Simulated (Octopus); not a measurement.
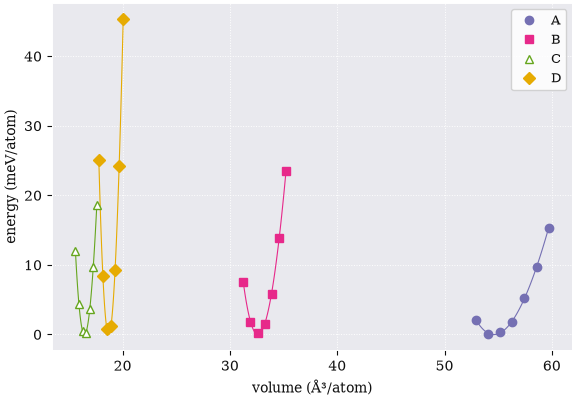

The picture above shows the energy against volume, with one curve for each element, for Al, Nb, Sr and Y (all in space group Fm-3m (No. 225)). The labels are replaced by letters.

Computed with Octopus 16.4: DFT on a real-space grid with pseudopotentials, no spin polarisation; energies at scaled volumes of the given cell, shape and fractions fixed, counted from the fit's minimum, third-order Birch-Murnaghan fit. Level: PBE.

| setting | value |
| --- | --- |
| occupations | Fermi–Dirac |
| smearing width | 0.05 eV |
| potentials | pseudodojo_pbe |

### Which letter stands for which compound?

A: Sr; B: Y; C: Al; D: Nb.

Timing: 32 timed runs behind this (PBE equation of state) needed 35 s to 20 min of wall time each (median 2.6 min), on one thread of various Arm Neoverse and Intel Xeon processors. Shared hosts.
